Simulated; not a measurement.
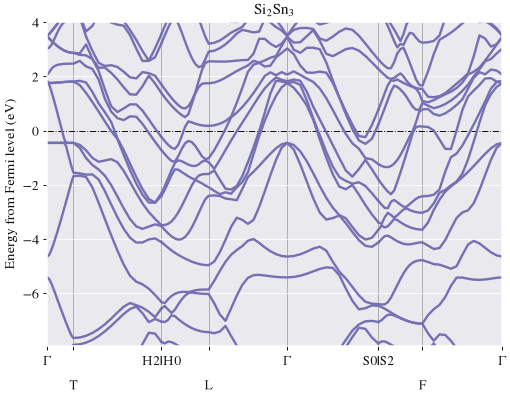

Band structure. Energies are counted from the Fermi level.

> Which Bravais lattice do the labels of the path belong to?

A rhombohedral lattice: the path Γ–T–H2|H0–L–Γ–S0|S2–F–Γ runs through the special points of its Brillouin zone.

System: Si₂Sn₃, space group R-3m (No. 166), 5 atoms in the cell.

Level of theory: DFT PBE, scalar-relativistic, plane waves, PAW, no spin polarisation, 12×12×12 k mesh, 420 eV cutoff, Gaussian smearing of 0.1 eV.

> Does this material conduct, going by its bands?

A metal: 6 bands cross the Fermi level along this path.

> Which levels at L lie nearest to the Fermi level?

At L the nearest levels lie 1.02 eV below and 0.17 eV above the Fermi level.

> On which lines of the path do bands cross the Fermi level?

Bands cross the Fermi level on every line of the path.

The structure is an invented one, so it need not be a known or stable phase.

Run time: the PBE single point behind this (5 atoms in its input) took 5.9 min of wall time on one thread of Intel Xeon at 2.5 GHz (Skylake/Cascade Lake), with a peak memory of 1.2 GiB. The host was shared with other jobs. The program was a development build.
